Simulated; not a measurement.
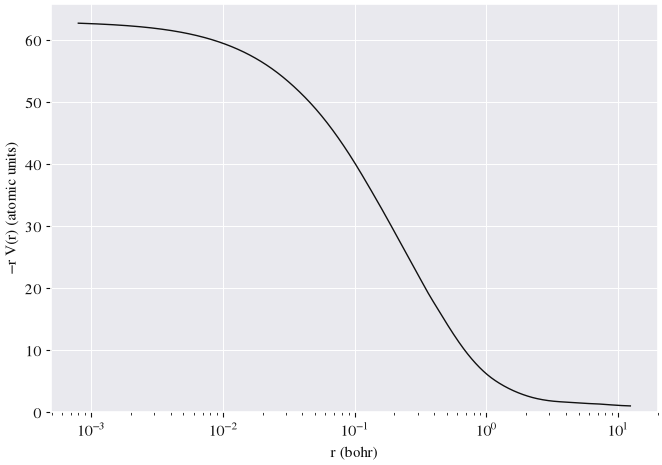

The Eu⁺ ion; electrons: [Xe] 4f7 6s1. The calculation used the in-house radial solver at this level: scalar-relativistic Kohn-Sham, PBE, spin-unpolarised, spherical densities, finite nucleus.

The plot shows the screened charge −r V(r) of the Kohn-Sham potential.

Question: Read the plot.

Answer: Close to the nucleus it reaches 62.8, near the nuclear charge 63; inside the finite nucleus, left of the plot, it would fall to zero. It falls through 32, midway between the nuclear and the ionic charge, at r = 0.17 bohr, and stands at 1.05 at the end of the plot (r = 12 bohr); the net charge is +1. The exact potential would level off one unit above the net charge.

Run time: the run behind this needed 0.14 s of wall time on one thread of Arm Neoverse V2. The host was shared with other jobs, which can slow a run.
